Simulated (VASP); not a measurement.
# Band structure of GaS, by element

GaS in the hexagonal space group P6₃/mmc; a = 3.532 Å and c = 14.994 Å. Calculated in VASP with the PBEsol functional (6 × 6 × 2 k-points). The size of the dots shows how much of each state lies on each element, as shares of the weight projected on atoms.

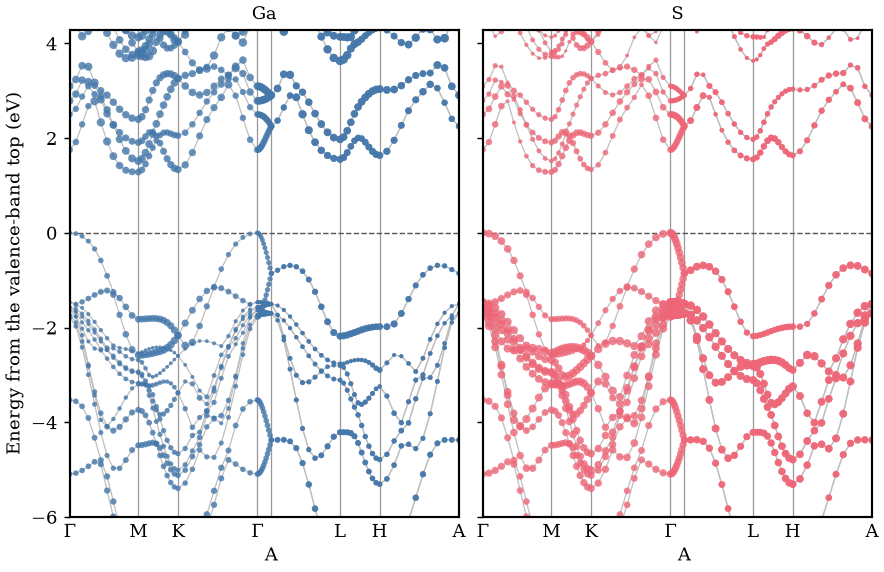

At the valence-band top, at Γ, 73 % of the weight lies on S and 27 % on Ga. At the conduction-band bottom, at M, 56 % of the weight lies on Ga and 44 % on S. Along this path the valence-band top lies at Γ and the conduction-band bottom at M. That makes an indirect gap of 1.28 eV. Vertical transitions start at 1.75 eV, at Γ. Gaps from PBEsol tend to fall short of measured ones, often by a third or more.

Run time: 61 s on 4 MPI ranks of Intel Xeon 6975P-C (Granite Rapids), shared host (VASP, SCF and bands, PBEsol+D3(BJ), GaS, 8 atoms, k-mesh 6×6×2, cutoff 400 eV).
